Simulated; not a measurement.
**Geometry relaxation, with input and output: TiAl (part 1 of 2)**

- system: TiAl (P4/mmm, 2 atoms in the cell)
- method: DFT, PBEsol, plane waves, PAW, no spin polarisation

The structure derives from an entry of the Crystallography Open Database. Figures and captions count atoms from 1; the log counts them from 0 in places.

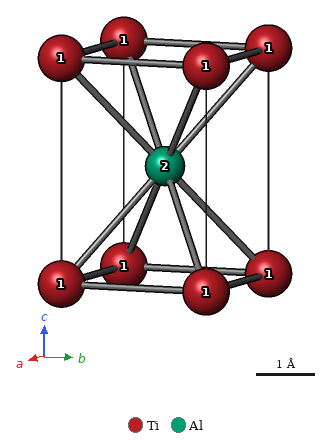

The input geometry (ball-and-stick view of the cell of the calculation, seen slightly off an axis; atoms are numbered from 1 in the order of the input). Near neighbours in the crystal (not all of them lie inside the picture): Ti has 8 Al at 2.78 Å and 4 Ti at 2.75 Å; Al has 4 Al at 2.75 Å and 8 Ti at 2.78 Å.

Input:
```yaml
crystal:
  lattice:
    - [2.7485369144, 0.0, 0.0]
    - [0.0, 2.7485369144, 0.0]
    - [0.0, 0.0, 3.9687946843]
  atoms:
    - { symbol: Ti, position: [0.0, 0.0, 0.0] }
    - { symbol: Al, position: [0.5, 0.5, 0.5] }
basis:
  ecutwfc: 420
  ecutrho_ratio: 8
kpoints:
  mp_grid: { grid: [16, 16, 10] }
hamiltonian:
  xc: pbesol
scf:
  occupations: { method: methfessel_paxton, width: 0.15 }
  n_extra_bands: 32
output:
  forces: true
  eigenvalues: true
  stress: true
relax:
  adjacent_minimum: "off"
  f_tol: 0.001
  max_steps: 60
  cell: { stress_tol: 0.02, p_target: 18.0 }
```

Run on 1 thread of AMD EPYC (Zen 3), 64 GiB of memory available, shared host.

Launch command:
```bash
dft run input.yaml --threads 1 --pin off --max-ram 3072MiB --backend cpu --events-out ev --progress --plain --runs-dir out
```

Output:
```
scf.n_extra_bands = 32 over 8 filled bands (N_el = 15.0): the run solves 40 bands
Engine: dft, x86_64-unknown-linux-gnu
Pseudopotentials: kind: paw
Pseudopotential: Ti, paw, valence charge 12, recommended cutoff 420 eV (normal), Ti.paw
Pseudopotential: Al, paw, valence charge 3, recommended cutoff 420 eV (normal), Al.paw
Functional definition: PBEsol
  exchange = pbesol_x
  correlation = pbesol_c
Crystal: 2 atoms, lattice volume = 29.982 Å³
Basis set: ecut = 420 eV, 593 PW (Γ), exchange–correlation on 54×54×80 points (8 copies of the dense FFT grid, shifted against one another)
Bands: 40, of which v1, the nominal top of the filled ones, is band 8 counted from 1 (7 counted from 0)
Symmetry: 16 space group operations
Space group: P4/mmm (ITA 123), of the structure as read, at distance tolerance 3.1e-5 Å
k-points: 270 of 2560
Non-local potential: Ti, projectors of the file, l = 0: 3, l = 1: 2, l = 2: 3, l = 3: 1
Non-local potential: Al, projectors of the file, l = 0: 2, l = 1: 2, l = 2: 1
PAW form: soft (Blöchl's): semilocal exchange-correlation on the pseudo side does not see the compensation charge
PAW frozen core: Ti, regenerated for the run's functional, and the local potential with it (the file was generated under x = pbe(κ = 0.804, μ = 0.2195149727645171), c = pbe(β = 0.06672455060314922))
PAW frozen core: Al, regenerated for the run's functional, and the local potential with it (the file was generated under x = pbe(κ = 0.804, μ = 0.2195149727645171), c = pbe(β = 0.06672455060314922))
PAW one-centre angular grid: Ti, 590 points (default); XC on 64 Gauss nodes
PAW one-centre angular grid: Al, 110 points (default); XC on 64 Gauss nodes
Initial density: superposition of atomic densities (neutral atoms: chi_scale 0, normalization atom), corrected by the library's trained network
Initial wavefunctions: pseudopotential atomic-orbital guess
Functional: x = pbesol(κ = 0.804, μ = 0.12345679012345678), c = pbesol(β = 0.046)
SCF iter   1: F=—  HF=-2999.236916 eV  |F-HF|=—  |Δ(HF+E_count)|=         —  Δρ=4.73e-3  dr2=6.06e-3  ethr=1.77e-3  ⟨swp⟩=5.0  Hψ=44710  notcnv=0  defer=2273
preconditioner: auto → none  [metal: Δε(μ)=0.003 eV  Ē_g=27.975 eV  σ=0.150 eV  W_gap=0.02  n_scr=6 (ndim 8)  ℏωp=17.9 eV  f_vac=0.000  D(μ)=1.87/eV (n_scr^D=20)  sad-step TF]
SCF iter   2: F=—  HF=-2999.235615 eV  |F-HF|=—  |Δ(HF+E_count)|=   1.30e-3  S|Δr|=    0.00e0  Δρ=2.41e-3  dr2=2.80e-3  ethr=4.04e-5  ⟨swp⟩=1.0  Hψ=12960  notcnv=0  defer=2279
SCF iter   3: F=—  HF=-2999.234947 eV  |F-HF|=—  |Δ(HF+E_count)|=   6.68e-4  S|Δr|=    0.00e0  Δρ=5.93e-4  dr2=1.25e-4  ethr=1.87e-5  ⟨swp⟩=2.4  Hψ=4836  notcnv=0  defer=2279
SCF iter   4: F=—  HF=-2999.234920 eV  |F-HF|=—  |Δ(HF+E_count)|=   2.70e-5  S|Δr|=    0.00e0  Δρ=1.48e-4  dr2=1.09e-5  ethr=8.34e-7  ⟨swp⟩=1.8  Hψ=4607  notcnv=0  defer=2279
SCF iter   5: F=—  HF=-2999.234916 eV  |F-HF|=—  |Δ(HF+E_count)|=   3.34e-6  S|Δr|=    0.00e0  Δρ=1.57e-5  dr2=4.56e-8  ethr=6.67e-10  ⟨swp⟩=9.9  Hψ=62438  notcnv=0
SCF iter   6: F=-2999.234916 eV  HF=-2999.234916 eV  |F-HF|=1.77e-11  |Δ(HF+E_count)|=   2.07e-9  S|Δr|=    0.00e0  Δρ=2.03e-6  dr2=4.96e-10  ethr=3.04e-10  ⟨swp⟩=2.0  Hψ=18007  notcnv=0
SCF 1 converged in 6 iterations: F = -2999.234916 eV  dr2 = 4.96e-10
  greatest PAW one-centre occupation: 0.999 electrons in one spin orbital (limit 2), on the Ti atom at site 0 (counted from 0), in its partial waves of l = 0
relax step   1: F+E_penalty+E_count = -2999.23491632 eV  Δ(F+E_penalty+E_count) = +0.000e0 eV  max|allowed force component| = 1.056e-29 eV/Å  Δτ_max = 0.0000 Å  P = +6.757 GPa  Ω = 29.982 Å³  (6 SCF iters, dr2 threshold 1.00e-7 eV, accepted)
Crystal: 2 atoms, lattice volume = 26.737 Å³
Basis set: ecut = 420 eV, 521 PW (Γ), exchange–correlation on 54×54×80 points (8 copies of the dense FFT grid, shifted against one another)
Initial density: handed on by an earlier stage of this run
Initial wavefunctions: those handed on with the density
iter 1 solved again at ethr=4.71e-5 eV; its pass at ethr=3.10e-3 eV (dr2=7.07e-3 eV) is discarded
SCF iter   1: F=—  HF=-2998.911230 eV  |F-HF|=—  |Δ(HF+E_count)|=         —  Δρ=4.19e-3  dr2=7.07e-3  ethr=4.71e-5  ⟨swp⟩=2.5  Hψ=54350  notcnv=0
preconditioner: auto → none  [metal: Δε(μ)=0.010 eV  Ē_g=30.173 eV  σ=0.150 eV  W_gap=0.06  n_scr=6 (ndim 8)  ℏωp=19.0 eV  f_vac=0.000  D(μ)=1.75/eV (n_scr^D=20)]
SCF iter   2: F=—  HF=-2998.908374 eV  |F-HF|=—  |Δ(HF+E_count)|=   2.86e-3  S|Δr|=    0.00e0  Δρ=1.84e-3  dr2=6.29e-4  ethr=4.71e-5  ⟨swp⟩=1.3  Hψ=10927  notcnv=0  defer=3
SCF iter   3: F=—  HF=-2998.908088 eV  |F-HF|=—  |Δ(HF+E_count)|=   2.86e-4  S|Δr|=    0.00e0  Δρ=3.54e-4  dr2=3.04e-5  ethr=4.20e-6  ⟨swp⟩=2.2  Hψ=11565  notcnv=0  defer=3
SCF iter   4: F=—  HF=-2998.908081 eV  |F-HF|=—  |Δ(HF+E_count)|=   7.24e-6  S|Δr|=    0.00e0  Δρ=3.89e-5  dr2=2.62e-7  ethr=2.03e-7  ⟨swp⟩=2.2  Hψ=11914  notcnv=0  defer=3
SCF iter   5: F=-2998.908081 eV  HF=-2998.908081 eV  |F-HF|=5.65e-10  |Δ(HF+E_count)|=   6.00e-8  S|Δr|=    0.00e0  Δρ=4.05e-6  dr2=2.64e-9  ethr=1.33e-9  ⟨swp⟩=7.5  Hψ=42989  notcnv=0
SCF 2 converged in 5 iterations: F = -2998.908081 eV  dr2 = 2.64e-9
relax step   2: F+E_penalty+E_count = -2998.90808112 eV  Δ(F+E_penalty+E_count) = +3.268e-1 eV  max|allowed force component| = 1.972e-31 eV/Å  Δτ_max = 0.0000 Å  P = +27.310 GPa  Ω = 26.737 Å³  energy of the carried Pulay correction = +8.489e-4 eV  (5 SCF iters, dr2 threshold 2.00e-7 eV, accepted)
Crystal: 2 atoms, lattice volume = 28.115 Å³
Basis set: ecut = 420 eV, 545 PW (Γ), exchange–correlation on 54×54×80 points (8 copies of the dense FFT grid, shifted against one another)
iter 1 solved again at ethr=1.44e-5 eV; its pass at ethr=3.10e-3 eV (dr2=2.17e-3 eV) is discarded
SCF iter   1: F=—  HF=-2999.098825 eV  |F-HF|=—  |Δ(HF+E_count)|=         —  Δρ=1.99e-3  dr2=1.94e-3  ethr=1.44e-5  ⟨swp⟩=1.8  Hψ=50747  notcnv=0
preconditioner: auto → none  [metal: Δε(μ)=0.011 eV  Ē_g=29.187 eV  σ=0.150 eV  W_gap=0.06  n_scr=6 (ndim 8)  ℏωp=18.5 eV  f_vac=0.000  D(μ)=1.79/eV (n_scr^D=20)]
SCF iter   2: F=—  HF=-2999.098154 eV  |F-HF|=—  |Δ(HF+E_count)|=   6.72e-4  S|Δr|=    0.00e0  Δρ=8.94e-4  dr2=1.83e-4  ethr=1.30e-5  ⟨swp⟩=1.2  Hψ=10869  notcnv=0
SCF iter   3: F=—  HF=-2999.098088 eV  |F-HF|=—  |Δ(HF+E_count)|=   6.54e-5  S|Δr|=    0.00e0  Δρ=1.76e-4  dr2=9.46e-6  ethr=1.22e-6  ⟨swp⟩=1.3  Hψ=10910  notcnv=0
SCF iter   4: F=-2999.098088 eV  HF=-2999.098088 eV  |F-HF|=8.47e-9  |Δ(HF+E_count)|=   3.77e-7  S|Δr|=    0.00e0  Δρ=1.92e-5  dr2=7.37e-8  ethr=1.33e-9  ⟨swp⟩=7.1  Hψ=47851  notcnv=0
SCF 3 converged in 4 iterations: F = -2999.098088 eV  dr2 = 7.37e-8
relax step   3: F+E_penalty+E_count = -2999.09808786 eV  Δ(F+E_penalty+E_count) = -1.900e-1 eV  max|allowed force component| = 3.390e-32 eV/Å  Δτ_max = 0.0000 Å  P = +17.311 GPa  Ω = 28.115 Å³  energy of the carried Pulay correction = +4.768e-4 eV  (4 SCF iters, dr2 threshold 2.00e-7 eV, accepted)
Crystal: 2 atoms, lattice volume = 28.011 Å³
iter 1 solved again at ethr=6.52e-8 eV; its pass at ethr=3.10e-3 eV (dr2=9.78e-6 eV) is discarded
SCF iter   1: F=—  HF=-2999.086729 eV  |F-HF|=—  |Δ(HF+E_count)|=         —  Δρ=1.45e-4  dr2=9.93e-6  ethr=6.52e-8  ⟨swp⟩=2.3  Hψ=34942  notcnv=0
preconditioner: auto → none  [metal: Δε(μ)=0.011 eV  Ē_g=29.259 eV  σ=0.150 eV  W_gap=0.06  n_scr=6 (ndim 8)  ℏωp=18.6 eV  f_vac=0.000  D(μ)=1.80/eV (n_scr^D=20)]
SCF iter   2: F=—  HF=-2999.086725 eV  |F-HF|=—  |Δ(HF+E_count)|=   3.63e-6  S|Δr|=    0.00e0  Δρ=6.19e-5  dr2=7.88e-7  ethr=6.52e-8  ⟨swp⟩=1.0  Hψ=10802  notcnv=0
SCF iter   3: F=-2999.086725 eV  HF=-2999.086725 eV  |F-HF|=2.27e-8  |Δ(HF+E_count)|=   4.85e-7  S|Δr|=    0.00e0  Δρ=1.28e-5  dr2=4.13e-8  ethr=1.33e-9  ⟨swp⟩=7.1  Hψ=47798  notcnv=0
SCF 4 converged in 3 iterations: F = -2999.086725 eV  dr2 = 4.13e-8
relax step   4: F+E_penalty+E_count = -2999.08672491 eV  Δ(F+E_penalty+E_count) = +1.136e-2 eV  max|allowed force component| = 2.712e-31 eV/Å  Δτ_max = 0.0000 Å  P = +17.990 GPa  Ω = 28.011 Å³  energy of the carried Pulay correction = +5.041e-4 eV  (3 SCF iters, dr2 threshold 2.00e-7 eV, accepted)
Initial wavefunctions: pseudopotential atomic-orbital guess (no wavefunctions were taken with the density)
iter 1 solved again at ethr=1.98e-8 eV; its pass at ethr=3.10e-3 eV (dr2=2.97e-6 eV) is discarded
SCF iter   1: F=—  HF=-2999.086378 eV  |F-HF|=—  |Δ(HF+E_count)|=         —  Δρ=5.60e-5  dr2=1.86e-7  ethr=1.98e-8  ⟨swp⟩=3.2  Hψ=69567  notcnv=0
SCF iter   2: F=—  HF=-2999.086379 eV  |F-HF|=—  |Δ(HF+E_count)|=   8.63e-7  S|Δr|=    0.00e0  Δρ=2.71e-5  dr2=3.43e-8  ethr=1.24e-9  ⟨swp⟩=1.1  Hψ=10829  notcnv=0
SCF iter   3: F=—  HF=-2999.086379 eV  |F-HF|=—  |Δ(HF+E_count)|=   3.40e-8  S|Δr|=    0.00e0  Δρ=2.29e-6  dr2=4.51e-10  ethr=2.29e-10  ⟨swp⟩=2.2  Hψ=12656  notcnv=0
SCF iter   4: F=—  HF=-2999.086379 eV  |F-HF|=—  |Δ(HF+E_count)|=  2.79e-10  S|Δr|=    0.00e0  Δρ=3.70e-7  dr2=3.17e-11  ethr=3.00e-12  ⟨swp⟩=1.2  Hψ=10890  notcnv=0
SCF iter   5: F=-2999.086379 eV  HF=-2999.086379 eV  |F-HF|=9.09e-13  |Δ(HF+E_count)|=  9.09e-13  S|Δr|=    0.00e0  Δρ=5.65e-8  dr2=3.57e-13  ethr=1.00e-12  ⟨swp⟩=7.3  Hψ=34897  notcnv=0
SCF 5 converged in 5 iterations: F = -2999.086379 eV  dr2 = 3.57e-13
relax step   5: F+E_penalty+E_count = -2999.08637924 eV  Δ(F+E_penalty+E_count) = +3.457e-4 eV  max|allowed force component| = 3.698e-32 eV/Å  Δτ_max = 0.0000 Å  P = +17.969 GPa  Ω = 28.011 Å³  stress off target by 3.73e-2 GPa  SCF on the basis re-selected at this cell (its energy is not comparable with the rows above)  (5 SCF iters)
basis re-selected at this cell: Δ(F+E_penalty+E_count) = +3.457e-4 eV, ΔP = -0.020 GPa vs the last step (what re-selecting the basis moved, of the pressure what is left beyond the Pulay correction that the steps carried, after the strain that the cell walked since its last selection, with what the two solves' SCF thresholds leave and, on support functions, any second-order correction that the steps lacked; it is no measure of the basis error at this ecutwfc). This SCF's stress stands 3.73e-2 GPa from its target on what of the cell is left free (relax.cell.stress_tol is 2.00e-2 GPa) and its largest allowed force component is 3.70e-32 eV/Å (relax.f_tol is 1.00e-3 eV/Å): not within both, so this SCF does not close the relaxation
Crystal: 2 atoms, lattice volume = 28.007 Å³
iter 1 solved again at ethr=2.04e-10 eV; its pass at ethr=3.10e-3 eV (dr2=3.06e-8 eV) is discarded
SCF iter   1: F=—  HF=-2999.085859 eV  |F-HF|=—  |Δ(HF+E_count)|=         —  Δρ=8.34e-6  dr2=3.36e-8  ethr=2.04e-10  ⟨swp⟩=2.1  Hψ=34873  notcnv=0
preconditioner: auto → none  [metal: Δε(μ)=0.011 eV  Ē_g=29.262 eV  σ=0.150 eV  W_gap=0.06  n_scr=6 (ndim 8)  ℏωp=18.6 eV  f_vac=0.000  D(μ)=1.80/eV (n_scr^D=20)]
SCF iter   2: F=-2999.085860 eV  HF=-2999.085860 eV  |F-HF|=7.52e-10  |Δ(HF+E_count)|=   5.22e-7  S|Δr|=    0.00e0  Δρ=3.21e-6  dr2=1.80e-9  ethr=2.31e-11  ⟨swp⟩=4.4  Hψ=36389  notcnv=0
SCF 6 converged in 2 iterations: F = -2999.085860 eV  dr2 = 1.80e-9
relax step   6: F+E_penalty+E_count = -2999.08585977 eV  Δ(F+E_penalty+E_count) = +5.195e-4 eV  max|allowed force component| = 1.565e-30 eV/Å  Δτ_max = 0.0000 Å  P = +18.000 GPa  Ω = 28.007 Å³  energy of the carried Pulay correction = +1.218e-6 eV  (2 SCF iters, dr2 threshold 3.47e-9 eV, accepted)
iter 1 solved again at ethr=1.77e-8 eV; its pass at ethr=3.10e-3 eV (dr2=2.65e-6 eV) is discarded
SCF iter   1: F=—  HF=-2999.085858 eV  |F-HF|=—  |Δ(HF+E_count)|=         —  Δρ=3.27e-6  dr2=1.86e-9  ethr=1.77e-8  ⟨swp⟩=3.2  Hψ=69587  notcnv=0
SCF iter   2: F=—  HF=-2999.085859 eV  |F-HF|=—  |Δ(HF+E_count)|=   3.23e-7  S|Δr|=    0.00e0  Δρ=1.49e-6  dr2=3.30e-10  ethr=1.24e-11  ⟨swp⟩=2.4  Hψ=13097  notcnv=0
SCF iter   3: F=—  HF=-2999.085859 eV  |F-HF|=—  |Δ(HF+E_count)|=  2.64e-11  S|Δr|=    0.00e0  Δρ=1.37e-7  dr2=5.71e-12  ethr=2.20e-12  ⟨swp⟩=2.2  Hψ=13134  notcnv=0
SCF iter   4: F=-2999.085859 eV  HF=-2999.085859 eV  |F-HF|=0.00e0  |Δ(HF+E_count)|=    0.00e0  S|Δr|=    0.00e0  Δρ=3.14e-8  dr2=3.28e-13  ethr=1.00e-12  ⟨swp⟩=7.3  Hψ=33378  notcnv=0
SCF 7 converged in 4 iterations: F = -2999.085859 eV  dr2 = 3.28e-13
relax step   7: F+E_penalty+E_count = -2999.08585879 eV  Δ(F+E_penalty+E_count) = +9.761e-7 eV  max|allowed force component| = 3.081e-32 eV/Å  Δτ_max = 0.0000 Å  P = +18.000 GPa  Ω = 28.007 Å³  stress off target by 9.06e-3 GPa  SCF on the basis re-selected at this cell (its energy is not comparable with the rows above)  (4 SCF iters)
```

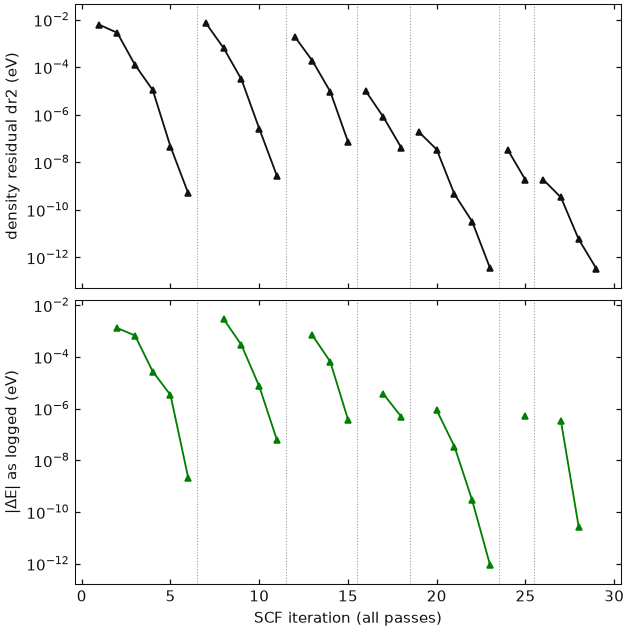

Convergence of the self-consistent field: density residual dr2 and size of the energy change against the SCF iteration. The dotted lines part the SCF passes of the relaxation: geometry steps, rejected trials and re-solves on a re-selected basis. The 7 passes take 2 to 6 iterations each, 29 in all.

Run time: the run behind this (2 atoms in its input) took 85 s of wall time on one thread of AMD EPYC 7R43 (Zen 3). The machine was shared, and the program was a development build.
